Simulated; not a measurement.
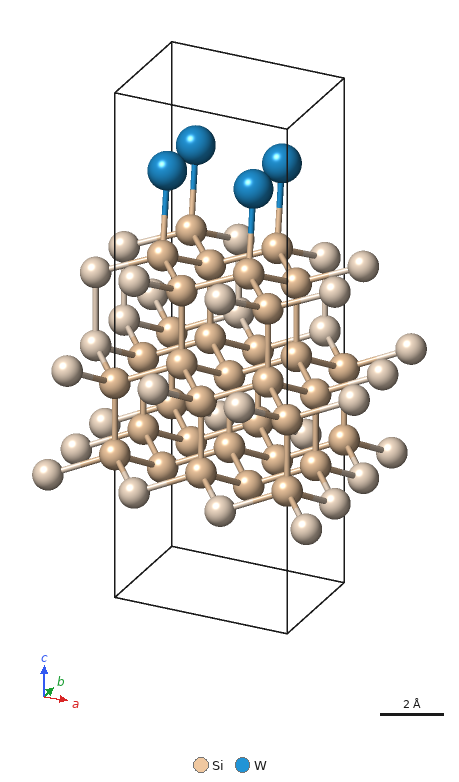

**Figure 1.** The starting structure (ball-and-stick view of the 2 × 2 repeat of the cell, with the vacuum cut short, seen slightly off an axis; neighbours outside the cell are drawn fainter). An atom can appear more than once, as a periodic image. Near neighbours in the periodic cell (some may lie outside the picture): Si has 3 Si at 2.35 Å; Si has 4 Si at 2.32 to 2.41 Å; Si has 3 Si at 2.32 Å and 1 W at 2.74 Å; W has 1 Si at 2.74 Å.

## Geometry relaxation, with input and output: WSi$_{6}$ (part 1 of 3)

- system: WSi$_{6}$ (slab, 7 atoms in the cell)
- method: DFT PBEsol, scalar-relativistic, plane waves, PAW, spin-polarised

The structure derives from an entry of the Crystallography Open Database. The input holds or restrains some coordinates. Forces given for the steps count only the free coordinates. It belongs to a series of runs on one base structure; here: W over the place (0/6, 1/6) of the surface cell, its height relaxed. Figures and captions count atoms from 1; the log counts them from 0 in places.

### What the program printed
```
Engine: dft, x86_64-unknown-linux-gnu
Pseudopotentials: kind: paw
Pseudopotential: Si, paw, valence charge 4, recommended cutoff 420 eV (normal), Si.paw
Pseudopotential: W, paw, valence charge 14, recommended cutoff 420 eV (normal), W.paw
Functional definition: PBEsol
  exchange = pbesol_x
  correlation = pbesol_c
Crystal: 7 atoms, lattice volume = 333.056 Å³
Basis set: ecut = 420 eV, 6519 PW (Γ), exchange–correlation on 54×54×360 points (8 copies of the dense FFT grid, shifted against one another)
Bands: 28, of which v1, the nominal top of the filled ones, is band 19 counted from 1 (18 counted from 0)
Symmetry: 1 space group operations
k-points: 41 of 81 (time reversal used)
Non-local potential: Si, projectors of the file, l = 0: 2, l = 1: 2, l = 2: 2
Non-local potential: W, projectors of the file, l = 0: 3, l = 1: 2, l = 2: 2, l = 3: 1
PAW form: soft (Blöchl's): semilocal exchange-correlation on the pseudo side does not see the compensation charge
PAW frozen core: Si, regenerated for the run's functional, and the local potential with it (the file was generated under x = pbe(κ = 0.804, μ = 0.2195149727645171), c = pbe(β = 0.06672455060314922))
PAW frozen core: W, regenerated for the run's functional, and the local potential with it (the file was generated under x = pbe(κ = 0.804, μ = 0.2195149727645171), c = pbe(β = 0.06672455060314922))
PAW one-centre angular grid: Si, 110 points (default); XC on 64 Gauss nodes
PAW one-centre angular grid: W, 590 points (default); XC on 64 Gauss nodes
Initial density: superposition of atomic densities (neutral atoms: chi_scale 0, normalization atom)
Starting moments: Σ|m| = 4 μB on 1 of 7 sites
Initial wavefunctions: pseudopotential atomic-orbital guess
Functional: x = pbesol(κ = 0.804, μ = 0.12345679012345678), c = pbesol(β = 0.046)
SCF iter   1: F=—  HF=-13978.385448 eV  |F-HF|=—  |Δ(HF+E_count)|=         —  Δρ=1.80e-2 (↑1.80e-2 ↓1.45e-2)  dr2=2.68e1  dr2_m=1.06e-1  M=3.912 μB ∫|m|=3.972 μB  β_m=1.00  ethr=3.10e-3  p=-0.000 e·Å  D=-1.76e-7 V/Å  ΔV_dip=0.00 eV  dr2_dipole=1.45e1  V_vac-E_F(+/−)=6.07/6.07 eV  ⟨swp⟩=9.7  Hψ=14622  notcnv=0
Mixer restart at iter 1: flushing history
efield: sawtooth ramp at fractional position 0.9913 (placed from the atoms, in the widest stretch of the axis that holds none; the zero of the levels goes with the place), width 0.0400; the density the first Hamiltonian is built on has a dipole p = -0.000 e·Å; the dipole correction subtracts the counter field D = -1.76e-7 V/Å, which shifts the + side's vacuum level by +0.00 eV against the − side's; the planar-averaged density in the ramp window peaks in size at 1.1e-6 e/Å³
preconditioner: auto → LDOS  [metal: Δε(μ)=0.011 eV  Ē_g=6.823 eV  σ=0.050 eV  W_gap=0.13  n_scr=20 (ndim 8)  ℏωp=11.1 eV  f_vac=0.460  D(μ)=2.40/eV (n_scr^D=8)]
spin=Collinear: LDOS preconditioning applied to the charge; magnetization (m = ρ↑ − ρ↓) channel mixes plain (no charge-response kernel on spin).
SCF iter   2: F=—  HF=-13977.527529 eV  |F-HF|=—  |Δ(HF+E_count)|=   8.58e-1  Δρ=1.02e-2 (↑9.95e-3 ↓1.02e-2)  dr2=6.82e0  dr2_m=3.75e-3  M=3.881 μB ∫|m|=3.984 μB  β_m=0.48  ethr=3.10e-3  p=0.062 e·Å  D=3.37e-2 V/Å  ΔV_dip=-0.88 eV  dr2_dipole=2.73e0  V_vac-E_F(+/−)=4.99/5.87 eV  ⟨swp⟩=2.7  Hψ=3677  notcnv=0  defer=202
density mixer auto → msr1: a metal under ldos (density of states about μ 0.98 of a free-electron gas's, 20 screened modes)
SCF iter   3: F=—  HF=-13977.108615 eV  |F-HF|=—  |Δ(HF+E_count)|=   4.19e-1  Δρ=4.26e-3 (↑3.99e-3 ↓4.26e-3)  dr2=1.08e0  dr2_m=2.39e-2  M=3.783 μB ∫|m|=3.929 μB  β_m=0.71  ethr=3.10e-3  p=0.115 e·Å  D=6.27e-2 V/Å  ΔV_dip=-1.63 eV  dr2_dipole=8.05e-1  V_vac-E_F(+/−)=3.81/5.44 eV  ⟨swp⟩=3.5  Hψ=3974  notcnv=0  defer=246
SCF iter   4: F=—  HF=-13977.160595 eV  |F-HF|=—  |Δ(HF+E_count)|=   5.20e-2  Δρ=1.70e-3 (↑1.29e-3 ↓1.70e-3)  dr2=1.87e-1  dr2_m=1.75e-3  M=3.727 μB ∫|m|=3.869 μB  β_m=0.79  ethr=2.85e-3  p=0.070 e·Å  D=3.80e-2 V/Å  ΔV_dip=-0.99 eV  dr2_dipole=5.29e-3  V_vac-E_F(+/−)=4.23/5.22 eV  ⟨swp⟩=1.8  Hψ=3291  notcnv=0  defer=204
SCF iter   5: F=—  HF=-13977.163625 eV  |F-HF|=—  |Δ(HF+E_count)|=         —  Δρ=1.12e-3 (↑1.02e-3 ↓1.12e-3)  dr2=2.41e-2  dr2_m=2.39e-3  M=3.791 μB ∫|m|=3.942 μB  β_m=0.79  ethr=4.93e-4  p=0.066 e·Å  D=3.57e-2 V/Å  ΔV_dip=-0.93 eV  dr2_dipole=1.05e-3  V_vac-E_F(+/−)=4.04/4.97 eV  ⟨swp⟩=2.1  Hψ=3010  notcnv=0  defer=221
SCF iter   6: F=—  HF=-13977.172252 eV  |F-HF|=—  |Δ(HF+E_count)|=   8.63e-3  Δρ=1.25e-3 (↑1.07e-3 ↓1.25e-3)  dr2=1.52e-2  dr2_m=3.62e-3  M=3.924 μB ∫|m|=4.074 μB  β_m=0.67  ethr=6.33e-5  p=0.057 e·Å  D=3.12e-2 V/Å  ΔV_dip=-0.81 eV  dr2_dipole=2.25e-3  V_vac-E_F(+/−)=4.06/4.87 eV  ⟨swp⟩=2.1  Hψ=3404  notcnv=0  defer=220
SCF iter   7: F=—  HF=-13977.187334 eV  |F-HF|=—  |Δ(HF+E_count)|=   1.51e-2  Δρ=1.51e-3 (↑1.39e-3 ↓1.51e-3)  dr2=1.67e-2  dr2_m=5.62e-3  M=4.167 μB ∫|m|=4.313 μB  β_m=0.37  ethr=3.99e-5  p=0.054 e·Å  D=2.91e-2 V/Å  ΔV_dip=-0.76 eV  dr2_dipole=2.89e-3  V_vac-E_F(+/−)=4.06/4.82 eV  ⟨swp⟩=2.3  Hψ=3620  notcnv=0  defer=221
SCF iter   8: F=-13977.195064 eV  HF=-13977.199726 eV  |F-HF|=4.66e-3  |Δ(HF+E_count)|=   1.24e-2  Δρ=7.77e-4 (↑6.30e-4 ↓7.77e-4)  dr2=8.30e-3  dr2_m=1.21e-3  M=4.249 μB ∫|m|=4.403 μB  β_m=0.77  ethr=3.99e-5  p=0.050 e·Å  D=2.71e-2 V/Å  ΔV_dip=-0.71 eV  dr2_dipole=8.92e-4  V_vac-E_F(+/−)=4.09/4.79 eV  ⟨swp⟩=2.5  Hψ=3901  notcnv=0  defer=221
SCF iter   9: F=-13977.200749 eV  HF=-13977.201586 eV  |F-HF|=8.37e-4  |Δ(HF+E_count)|=   1.86e-3  Δρ=6.19e-4 (↑5.97e-4 ↓6.19e-4)  dr2=1.43e-3  dr2_m=1.07e-3  M=4.283 μB ∫|m|=4.457 μB  β_m=0.84  ethr=2.18e-5  p=0.046 e·Å  D=2.48e-2 V/Å  ΔV_dip=-0.65 eV  dr2_dipole=5.49e-4  V_vac-E_F(+/−)=4.12/4.77 eV  ⟨swp⟩=2.9  Hψ=4331  notcnv=0  defer=219
SCF iter  10: F=-13977.202836 eV  HF=-13977.203179 eV  |F-HF|=3.43e-4  |Δ(HF+E_count)|=   1.59e-3  Δρ=1.20e-4 (↑1.20e-4 ↓9.76e-5)  dr2=3.83e-4  dr2_m=1.98e-5  M=4.272 μB ∫|m|=4.438 μB  β_m=0.73  ethr=3.76e-6  p=0.045 e·Å  D=2.47e-2 V/Å  ΔV_dip=-0.64 eV  dr2_dipole=3.67e-5  V_vac-E_F(+/−)=4.11/4.76 eV  ⟨swp⟩=2.2  Hψ=3842  notcnv=0  defer=219
SCF iter  11: F=-13977.202961 eV  HF=-13977.203069 eV  |F-HF|=1.07e-4  |Δ(HF+E_count)|=   1.10e-4  Δρ=1.50e-4 (↑1.50e-4 ↓1.40e-4)  dr2=1.20e-4  dr2_m=5.90e-5  M=4.272 μB ∫|m|=4.436 μB  β_m=0.66  ethr=1.01e-6  p=0.045 e·Å  D=2.47e-2 V/Å  ΔV_dip=-0.64 eV  dr2_dipole=6.74e-5  V_vac-E_F(+/−)=4.11/4.75 eV  ⟨swp⟩=2.0  Hψ=3404  notcnv=0  defer=219
SCF iter  12: F=-13977.203024 eV  HF=-13977.203066 eV  |F-HF|=4.18e-5  |Δ(HF+E_count)|=   2.65e-6  Δρ=1.49e-4 (↑1.49e-4 ↓1.46e-4)  dr2=7.46e-5  dr2_m=6.28e-5  M=4.276 μB ∫|m|=4.439 μB  β_m=0.63  ethr=3.15e-7  p=0.045 e·Å  D=2.47e-2 V/Å  ΔV_dip=-0.64 eV  dr2_dipole=4.13e-5  V_vac-E_F(+/−)=4.11/4.75 eV  ⟨swp⟩=1.0  Hψ=2299  notcnv=0  defer=219
SCF iter  13: F=-13977.203131 eV  HF=-13977.203153 eV  |F-HF|=2.18e-5  |Δ(HF+E_count)|=   8.69e-5  Δρ=6.83e-5 (↑6.83e-5 ↓6.54e-5)  dr2=2.78e-5  dr2_m=1.24e-5  M=4.287 μB ∫|m|=4.453 μB  β_m=0.60  ethr=1.96e-7  p=0.045 e·Å  D=2.44e-2 V/Å  ΔV_dip=-0.64 eV  dr2_dipole=1.08e-5  V_vac-E_F(+/−)=4.12/4.76 eV  ⟨swp⟩=3.5  Hψ=4588  notcnv=0  defer=219
SCF iter  14: F=-13977.203152 eV  HF=-13977.203160 eV  |F-HF|=7.50e-6  |Δ(HF+E_count)|=   6.72e-6  Δρ=5.05e-5 (↑5.01e-5 ↓5.05e-5)  dr2=1.13e-5  dr2_m=7.24e-6  M=4.288 μB ∫|m|=4.454 μB  β_m=0.62  ethr=7.32e-8  p=0.045 e·Å  D=2.44e-2 V/Å  ΔV_dip=-0.64 eV  dr2_dipole=5.67e-6  V_vac-E_F(+/−)=4.12/4.75 eV  ⟨swp⟩=1.0  Hψ=2335  notcnv=0  defer=219
SCF iter  15: F=-13977.203172 eV  HF=-13977.203172 eV  |F-HF|=1.10e-7  |Δ(HF+E_count)|=   1.23e-5  Δρ=8.61e-6 (↑8.61e-6 ↓8.28e-6)  dr2=1.60e-7  dr2_m=2.02e-7  M=4.288 μB ∫|m|=4.454 μB  β_m=0.81  ethr=2.96e-8  p=0.045 e·Å  D=2.44e-2 V/Å  ΔV_dip=-0.64 eV  dr2_dipole=5.73e-8  V_vac-E_F(+/−)=4.12/4.75 eV  ⟨swp⟩=2.1  Hψ=3566  notcnv=0  defer=219
SCF iter  16: F=-13977.203172 eV  HF=-13977.203172 eV  |F-HF|=1.82e-7  |Δ(HF+E_count)|=   6.45e-7  Δρ=2.65e-6 (↑2.65e-6 ↓2.51e-6)  dr2=1.59e-7  dr2_m=1.28e-8  M=4.290 μB ∫|m|=4.455 μB  ethr=4.22e-10  p=0.045 e·Å  D=2.44e-2 V/Å  ΔV_dip=-0.64 eV  dr2_dipole=9.56e-8  V_vac-E_F(+/−)=4.12/4.75 eV  ⟨swp⟩=20.6  Hψ=21927  notcnv=0
at 1 of the mixer's solves, the last at iteration 7, it left a direction of its history that read negative out of its fit and stepped the other way along it
SCF 1 converged in 16 iterations: F = -13977.203172 eV  dr2 = 1.59e-7
  greatest PAW one-centre occupation: 1.000 electrons in one spin orbital (limit 2), on the W atom at site 6 (counted from 0), in its partial waves of l = 0
relax step   1: F+E_penalty+E_count = -13977.20317227 eV  Δ(F+E_penalty+E_count) = +0.000e0 eV  max|allowed force component| = 1.506e0 eV/Å  Δτ_max = 0.0000 Å  (16 SCF iters, dr2 threshold 1.00e-5 eV, accepted)
Initial density: handed on by an earlier stage of this run
Starting moments: Σ|m| = 4 μB on 1 of 7 sites; this step starts from the density that it was given
Initial wavefunctions: those handed on with the density
iter 1 solved again at ethr=3.12e-4 eV; its pass at ethr=3.10e-3 eV (dr2=1.19e-1 eV) is discarded
SCF iter   1: F=—  HF=-13977.211878 eV  |F-HF|=—  |Δ(HF+E_count)|=         —  Δρ=1.28e-2 (↑1.28e-2 ↓1.10e-2)  dr2=1.09e-1  dr2_m=4.12e-1  M=4.108 μB ∫|m|=4.219 μB  β_m=1.00  ethr=3.12e-4  p=0.045 e·Å  D=2.44e-2 V/Å  ΔV_dip=-0.64 eV  dr2_dipole=1.12e-3  V_vac-E_F(+/−)=4.09/4.73 eV  ⟨swp⟩=1.6  Hψ=10159  notcnv=0  defer=270
efield: sawtooth ramp at fractional position 0.9913 (handed on by an earlier solve), width 0.0400; the density the first Hamiltonian is built on has a dipole p = 0.045 e·Å; the dipole correction subtracts the counter field D = 2.44e-2 V/Å, which shifts the + side's vacuum level by -0.64 eV against the − side's; the planar-averaged density in the ramp window peaks in size at 1.2e-6 e/Å³
preconditioner: auto → LDOS  [metal: Δε(μ)=0.018 eV  Ē_g=6.408 eV  σ=0.050 eV  W_gap=0.20  n_scr=20 (ndim 8)  ℏωp=11.1 eV  f_vac=0.477  D(μ)=4.18/eV (n_scr^D=12)]
spin=Collinear: LDOS preconditioning applied to the charge; magnetization (m = ρ↑ − ρ↓) channel mixes plain (no charge-response kernel on spin).
SCF iter   2: F=—  HF=-13977.460515 eV  |F-HF|=—  |Δ(HF+E_count)|=   2.49e-1  Δρ=2.41e-3 (↑2.41e-3 ↓1.58e-3)  dr2=3.87e-2  dr2_m=4.16e-3  M=4.030 μB ∫|m|=4.134 μB  β_m=0.32  ethr=2.86e-4  p=0.048 e·Å  D=2.58e-2 V/Å  ΔV_dip=-0.67 eV  dr2_dipole=6.68e-4  V_vac-E_F(+/−)=4.04/4.72 eV  ⟨swp⟩=3.0  Hψ=4532  notcnv=0  defer=273
density mixer auto → msr1: a metal under ldos (density of states about μ 1.03 of a free-electron gas's, 20 screened modes)
SCF iter   3: F=—  HF=-13977.450916 eV  |F-HF|=—  |Δ(HF+E_count)|=   9.60e-3  Δρ=1.15e-3 (↑1.05e-3 ↓1.15e-3)  dr2=9.59e-3  dr2_m=9.07e-4  M=4.040 μB ∫|m|=4.144 μB  β_m=0.52  ethr=1.02e-4  p=0.049 e·Å  D=2.66e-2 V/Å  ΔV_dip=-0.69 eV  dr2_dipole=1.23e-4  V_vac-E_F(+/−)=4.01/4.71 eV  ⟨swp⟩=1.7  Hψ=2691  notcnv=0  defer=273
SCF iter   4: F=—  HF=-13977.448477 eV  |F-HF|=—  |Δ(HF+E_count)|=   2.44e-3  Δρ=2.67e-4 (↑2.67e-4 ↓2.65e-4)  dr2=4.06e-4  dr2_m=8.21e-5  M=4.066 μB ∫|m|=4.172 μB  β_m=0.68  ethr=2.52e-5  p=0.048 e·Å  D=2.60e-2 V/Å  ΔV_dip=-0.68 eV  dr2_dipole=1.09e-6  V_vac-E_F(+/−)=4.03/4.70 eV  ⟨swp⟩=2.6  Hψ=3623  notcnv=0  defer=273
SCF iter   5: F=—  HF=-13977.448972 eV  |F-HF|=—  |Δ(HF+E_count)|=   4.95e-4  Δρ=1.04e-4 (↑1.04e-4 ↓9.37e-5)  dr2=6.34e-5  dr2_m=2.32e-5  M=4.075 μB ∫|m|=4.182 μB  β_m=0.78  ethr=1.07e-6  p=0.046 e·Å  D=2.51e-2 V/Å  ΔV_dip=-0.65 eV  dr2_dipole=1.68e-5  V_vac-E_F(+/−)=4.05/4.70 eV  ⟨swp⟩=2.1  Hψ=3306  notcnv=0  defer=273
SCF iter   6: F=-13977.449016 eV  HF=-13977.449023 eV  |F-HF|=7.06e-6  |Δ(HF+E_count)|=   5.06e-5  Δρ=3.50e-5 (↑2.49e-5 ↓3.50e-5)  dr2=1.52e-5  dr2_m=1.56e-6  M=4.077 μB ∫|m|=4.184 μB  ethr=1.67e-7  p=0.046 e·Å  D=2.48e-2 V/Å  ΔV_dip=-0.65 eV  dr2_dipole=1.92e-6  V_vac-E_F(+/−)=4.05/4.70 eV  ⟨swp⟩=19.7  Hψ=24676  notcnv=0
SCF 2 converged in 6 iterations: F = -13977.449016 eV  dr2 = 1.52e-5
relax step   2: F+E_penalty+E_count = -13977.44901595 eV  Δ(F+E_penalty+E_count) = -2.458e-1 eV  max|allowed force component| = 9.081e-1 eV/Å  Δτ_max = 0.1950 Å  (6 SCF iters, dr2 threshold 1.00e-4 eV, accepted)
```

The PBEsol relaxation behind this (7 atoms in its input) took 11 min of wall time on one thread of Intel Xeon Platinum 8259CL (Skylake/Cascade Lake), with a peak memory of 1 GiB. The command was `dft run input.yaml --threads 1 --pin off --max-ram 2560MiB --backend cpu --events-out ev --progress --plain --runs-dir out`. The host was shared, so the time is rough. The program was a development build.
